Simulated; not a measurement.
# Single-point calculation, with input and output: GaP (part 1 of 2)

GaP (slab, 24 atoms in the cell), computed with DFT, PBEsol, plane waves, PAW, no spin polarisation.

The structure derives from a Materials Project entry. Figures and captions count atoms from 1; the log counts them from 0 in places.

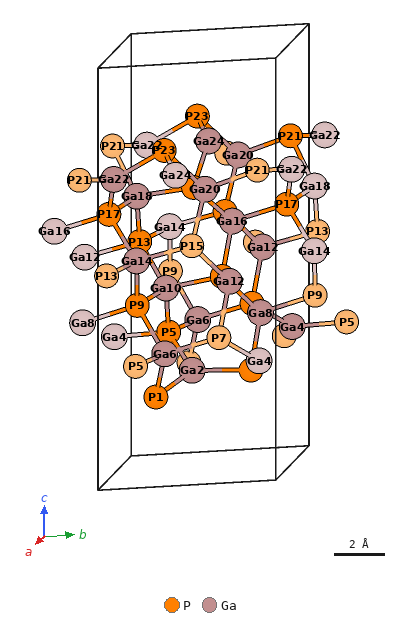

The structure as given in the input (ball-and-stick view of the cell of the calculation, with the vacuum cut short, seen slightly off an axis; neighbours outside the cell are drawn fainter; atoms are numbered from 1 in the order of the input). An atom can appear more than once, as a periodic image.

### The input
```yaml
crystal:
  lattice:
    - [6.6385697798, 0.0, 0.0]
    - [-3.3192848899, 6.6027278452, 0.0]
    - [0.0, 0.0, 25.3177248937]
  atoms:
    - { symbol: P, position: [0.8186589362, 0.2919282682, 0.2941869675] }
    - { symbol: Ga, position: [0.6352333347, 0.4615366974, 0.3244319199] }
    - { symbol: P, position: [0.7209258111, 0.808524066, 0.3237640019] }
    - { symbol: Ga, position: [0.0783991808, 0.9203870257, 0.3568304146] }
    - { symbol: P, position: [0.291758053, 0.2655966474, 0.3705089771] }
    - { symbol: Ga, position: [0.0080303789, 0.3763892624, 0.3732365031] }
    - { symbol: P, position: [0.1953799524, 0.71625524, 0.4042923008] }
    - { symbol: Ga, position: [0.5914170487, 0.837464043, 0.4093115996] }
    - { symbol: P, position: [0.7567797596, 0.1756246793, 0.4411238893] }
    - { symbol: Ga, position: [0.4762133917, 0.2846887148, 0.4517249672] }
    - { symbol: P, position: [0.6509083261, 0.633273182, 0.4746292694] }
    - { symbol: Ga, position: [0.0415510071, 0.7465155826, 0.4865842974] }
    - { symbol: P, position: [0.2103415841, 0.0876651064, 0.5156317558] }
    - { symbol: Ga, position: [0.9340449696, 0.2044793218, 0.5226048651] }
    - { symbol: P, position: [0.1061043503, 0.5475395506, 0.5510160775] }
    - { symbol: Ga, position: [0.4997915976, 0.6619188816, 0.5554586296] }
    - { symbol: P, position: [0.6680908579, -0.0004638069, 0.5866452237] }
    - { symbol: Ga, position: [0.3802881023, 0.1023507645, 0.5983331106] }
    - { symbol: P, position: [0.5761248391, 0.4579858828, 0.6176037571] }
    - { symbol: Ga, position: [0.9696357586, 0.5959747369, 0.634307247] }
    - { symbol: P, position: [0.1537761687, 0.924068753, 0.6700903755] }
    - { symbol: Ga, position: [0.9212057054, 0.0739506139, 0.6561399674] }
    - { symbol: P, position: [-0.0143538732, 0.3699399994, 0.7018470039] }
    - { symbol: Ga, position: [0.3520005287, 0.501018326, 0.6796968791] }
basis:
  ecutwfc: 420
kpoints:
  mp_grid: { grid: [5, 4, 1] }
hamiltonian:
  xc: pbesol
scf:
  occupations: { method: methfessel_paxton, width: 0.3 }
output:
  forces: true
  eigenvalues: true
efield:
  axis: 3
  dipole_correction: true
  ramp_width: 0.04
```

Run on 2 threads of Intel Xeon (Granite Rapids), 192 GiB of memory available, shared host.

Run as:
```bash
dft run input.yaml --threads 2 --pin off --max-ram 5120MiB --backend cpu --events-out ev --progress --plain --runs-dir out
```

### The program's output
```
band count auto-derived: 133 (N_el = 216.0; filled up to band 108; 132 by the electrons, moments and atoms)
Engine: dft, x86_64-unknown-linux-gnu
Pseudopotentials: kind: paw
Pseudopotential: P, paw, valence charge 5, recommended cutoff 420 eV (normal), P.paw
Pseudopotential: Ga, paw, valence charge 13, recommended cutoff 420 eV (normal), Ga.paw
Functional definition: PBEsol
  exchange = pbesol_x
  correlation = pbesol_c
Crystal: 24 atoms, lattice volume = 1109.743 Å³
Basis set: ecut = 420 eV, 21657 PW (Γ), exchange–correlation on 90×100×360 points (8 copies of the dense FFT grid, shifted against one another)
Bands: 133, of which v1, the nominal top of the filled ones, is band 108 counted from 1 (107 counted from 0)
Symmetry: 1 space group operations
Space group: P1 (ITA 1), of the structure as read, at distance tolerance 1.0e-4 Å
k-points: 11 of 20 (time reversal used)
Non-local potential: P, projectors of the file, l = 0: 2, l = 1: 2, l = 2: 2
Non-local potential: Ga, projectors of the file, l = 0: 2, l = 1: 2, l = 2: 3, l = 3: 1
PAW form: soft (Blöchl's): semilocal exchange-correlation on the pseudo side does not see the compensation charge
PAW frozen core: P, regenerated for the run's functional, and the local potential with it (the file was generated under x = pbe(κ = 0.804, μ = 0.2195149727645171), c = pbe(β = 0.06672455060314922))
PAW frozen core: Ga, regenerated for the run's functional, and the local potential with it (the file was generated under x = pbe(κ = 0.804, μ = 0.2195149727645171), c = pbe(β = 0.06672455060314922))
PAW one-centre angular grid: P, 110 points (default); XC on 64 Gauss nodes
PAW one-centre angular grid: Ga, 590 points (default); XC on 64 Gauss nodes
Initial density: superposition of atomic densities (neutral atoms: chi_scale 0, normalization atom), corrected by the library's trained network
Initial wavefunctions: pseudopotential atomic-orbital guess
Functional: x = pbesol(κ = 0.804, μ = 0.12345679012345678), c = pbesol(β = 0.046)
SCF iter   1: F=—  HF=-53801.653048 eV  |F-HF|=—  |Δ(HF+E_count)|=         —  Δρ=2.86e-3  dr2=2.68e-1  ethr=1.77e-3  p=0.147 e·Å  D=2.39e-2 V/Å  ΔV_dip=-0.61 eV  dr2_dipole=3.25e-2  V_vac-E_F(+/−)=4.41/5.01 eV  ⟨swp⟩=9.0  Hψ=7581  notcnv=0
efield: sawtooth ramp at fractional position 0.9780 (placed from the atoms, in the widest stretch of the axis that holds none; the zero of the levels goes with the place), width 0.0400; the density the first Hamiltonian is built on has a dipole p = 0.147 e·Å; the dipole correction subtracts the counter field D = 2.39e-2 V/Å, which shifts the + side's vacuum level by -0.61 eV against the − side's; the planar-averaged density in the ramp window peaks in size at 1.0e-5 e/Å³
preconditioner: auto → LDOS  [metal: Δε(μ)=0.029 eV  Ē_g=13.499 eV  σ=0.300 eV  W_gap=0.08  n_scr=170 (ndim 8)  ℏωp=16.4 eV  f_vac=0.520  D(μ)=6.89/eV (n_scr^D=18)  β→1.0]
SCF iter   2: F=—  HF=-53801.619307 eV  |F-HF|=—  |Δ(HF+E_count)|=   3.37e-2  S|Δr|=    0.00e0  Δρ=2.04e-3  dr2=1.56e-1  ethr=1.24e-4  p=0.159 e·Å  D=2.59e-2 V/Å  ΔV_dip=-0.66 eV  dr2_dipole=2.52e-2  V_vac-E_F(+/−)=4.40/5.05 eV  ⟨swp⟩=2.0  Hψ=2206  notcnv=0
SCF iter   3: F=—  HF=-53801.589948 eV  |F-HF|=—  |Δ(HF+E_count)|=   2.94e-2  S|Δr|=    0.00e0  Δρ=6.13e-4  dr2=1.70e-2  ethr=7.23e-5  p=0.152 e·Å  D=2.49e-2 V/Å  ΔV_dip=-0.63 eV  dr2_dipole=8.60e-4  V_vac-E_F(+/−)=4.39/5.02 eV  ⟨swp⟩=2.0  Hψ=1838  notcnv=0
SCF iter   4: F=—  HF=-53801.588051 eV  |F-HF|=—  |Δ(HF+E_count)|=   1.90e-3  S|Δr|=    0.00e0  Δρ=3.53e-4  dr2=5.41e-3  ethr=7.88e-6  p=0.153 e·Å  D=2.50e-2 V/Å  ΔV_dip=-0.63 eV  dr2_dipole=7.90e-4  V_vac-E_F(+/−)=4.38/5.01 eV  ⟨swp⟩=2.1  Hψ=1739  notcnv=0
SCF iter   5: F=—  HF=-53801.587785 eV  |F-HF|=—  |Δ(HF+E_count)|=   2.67e-4  S|Δr|=    0.00e0  Δρ=2.59e-4  dr2=3.26e-3  ethr=2.50e-6  p=0.154 e·Å  D=2.50e-2 V/Å  ΔV_dip=-0.63 eV  dr2_dipole=3.11e-4  V_vac-E_F(+/−)=4.37/5.01 eV  ⟨swp⟩=2.0  Hψ=1723  notcnv=0
SCF iter   6: F=—  HF=-53801.587303 eV  |F-HF|=—  |Δ(HF+E_count)|=   4.82e-4  S|Δr|=    0.00e0  Δρ=1.52e-4  dr2=9.24e-4  ethr=1.51e-6  p=0.153 e·Å  D=2.50e-2 V/Å  ΔV_dip=-0.63 eV  dr2_dipole=1.32e-4  V_vac-E_F(+/−)=4.37/5.00 eV  ⟨swp⟩=2.0  Hψ=1705  notcnv=0
SCF iter   7: F=—  HF=-53801.587199 eV  |F-HF|=—  |Δ(HF+E_count)|=   1.04e-4  S|Δr|=    0.00e0  Δρ=7.56e-5  dr2=1.87e-4  ethr=4.28e-7  p=0.153 e·Å  D=2.49e-2 V/Å  ΔV_dip=-0.63 eV  dr2_dipole=6.19e-6  V_vac-E_F(+/−)=4.37/5.00 eV  ⟨swp⟩=2.0  Hψ=2499  notcnv=0
SCF iter   8: F=—  HF=-53801.587175 eV  |F-HF|=—  |Δ(HF+E_count)|=   2.44e-5  S|Δr|=    0.00e0  Δρ=3.02e-5  dr2=2.63e-5  ethr=8.68e-8  p=0.153 e·Å  D=2.49e-2 V/Å  ΔV_dip=-0.63 eV  dr2_dipole=1.35e-7  V_vac-E_F(+/−)=4.37/5.00 eV  ⟨swp⟩=2.4  Hψ=2260  notcnv=0
SCF iter   9: F=—  HF=-53801.587069 eV  |F-HF|=—  |Δ(HF+E_count)|=   1.06e-4  S|Δr|=    0.00e0  Δρ=1.61e-5  dr2=8.39e-6  ethr=1.22e-8  p=0.153 e·Å  D=2.49e-2 V/Å  ΔV_dip=-0.63 eV  dr2_dipole=3.08e-9  V_vac-E_F(+/−)=4.37/5.00 eV  ⟨swp⟩=2.9  Hψ=3078  notcnv=0
SCF iter  10: F=—  HF=-53801.587070 eV  |F-HF|=—  |Δ(HF+E_count)|=   9.86e-7  S|Δr|=    0.00e0  Δρ=8.62e-6  dr2=1.55e-6  ethr=3.88e-9  p=0.153 e·Å  D=2.49e-2 V/Å  ΔV_dip=-0.63 eV  dr2_dipole=3.28e-9  V_vac-E_F(+/−)=4.37/5.00 eV  ⟨swp⟩=2.0  Hψ=2296  notcnv=0
SCF iter  11: F=—  HF=-53801.587070 eV  |F-HF|=—  |Δ(HF+E_count)|=   1.11e-7  S|Δr|=    0.00e0  Δρ=3.61e-6  dr2=3.52e-7  ethr=7.18e-10  p=0.153 e·Å  D=2.49e-2 V/Å  ΔV_dip=-0.63 eV  dr2_dipole=8.86e-9  V_vac-E_F(+/−)=4.37/5.00 eV  ⟨swp⟩=2.0  Hψ=2377  notcnv=0
SCF iter  12: F=-53801.587070 eV  HF=-53801.587070 eV  |F-HF|=1.39e-8  |Δ(HF+E_count)|=   6.87e-8  S|Δr|=    0.00e0  Δρ=1.89e-6  dr2=9.17e-8  ethr=4.63e-11  p=0.153 e·Å  D=2.49e-2 V/Å  ΔV_dip=-0.63 eV  dr2_dipole=1.76e-9  V_vac-E_F(+/−)=4.37/5.00 eV  ⟨swp⟩=15.6  Hψ=8232  notcnv=0
SCF 1 converged in 12 iterations: F = -53801.587070 eV  dr2 = 9.17e-8
  greatest PAW one-centre occupation: 0.995 electrons in one spin orbital (limit 2), on the Ga atom at site 23 (counted from 0), in its partial waves of l = 2
```

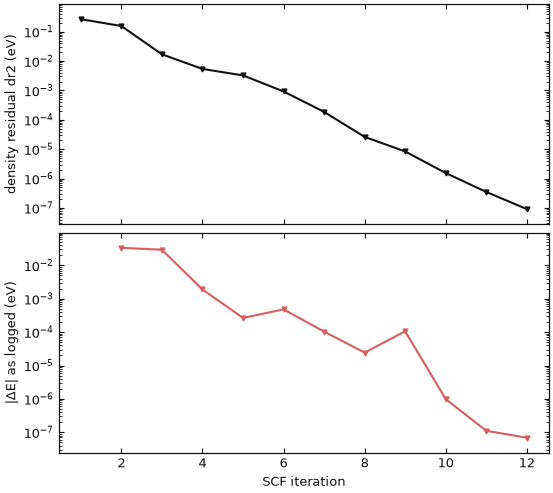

Convergence of the self-consistent field: density residual dr2 and size of the energy change against the SCF iteration. The residual falls at every step.

```
SCF converged after 12 iterations
Stability not checked: this state was not tested for a lower state beside it, because cold or Methfessel-Paxton smearing, or corrected tetrahedra, fill the levels in a way that the test cannot read (fill_not_monotonic; see scf.lower_state_search)
Free energy (F): -53801.587070 eV
Harris-Foulkes:  -53801.587070 eV  (|F-HF|=1.39e-8)
Internal energy: -53801.519160 eV  (E = F + TS)
E sigma→0 (E₀):  -53801.570093 eV
Entropy (-TS):   -0.067910 eV (-2.830 meV/atom)
Fermi energy:    0.692116 eV
Step filling:    the computed levels leave a gap of 0.0095 eV = 0.0 smearing widths at the electron count; against every level under it full and every level over it empty, smearing changes F+E_penalty+E_count by -20.772 meV and its σ→0 estimate by -3.795 meV
Dipole field:    D = 0.024909 V/Å  (p = 0.152765 e·Å, saw-weighted, corrected)
Work function:   Φ+ = 4.3702 eV   Φ− = 5.0009 eV
Levels:          The Fermi level and band energies are counted from a zero that moves with the ramp; work functions are not
--- Per-component energies (eV) ---
  E_band       = -2197.824812
  E_kinetic    = 2220.566146
  E_local      = -162932.045483  (includes V_loc(G=0)·N_el)
  E_nonlocal   = 5516.286238
  E_hartree    = 79714.300055
  E_xc         = -1548.373152
  E_vxc        = -1417.138827  (∫ρ·V_xc dr)
  E_paw        = -30036.089051  (= ΣΔE_a)
  E_vpaw       = -5013.550537  (= ΣTr[D̂ρ^β])
  E_aug_tail   = -0.001312  (compensation charges beyond the density's cutoff)
  E_efield     = 0.001903  (sawtooth field / dipole correction)
  E_vefield    = -0.511822  (∫n·V_field dr)
  E_ewald      = 53252.926610
  E_core_change = 10.908887  (= ΣΔE_core)
  E_smearing   = -0.067910  (= −TS)
  E_closure    = -0.000000  (closes the sum)
  Σ components = -53801.587070   (vs F -53801.587070, Δ=0.00e0)
```

Cost: the run behind this (24 atoms in its input) needed 54 s on 2 threads of Intel Xeon 6975P-C (Granite Rapids). The machine was shared, so the time is rough. The program was a development build.
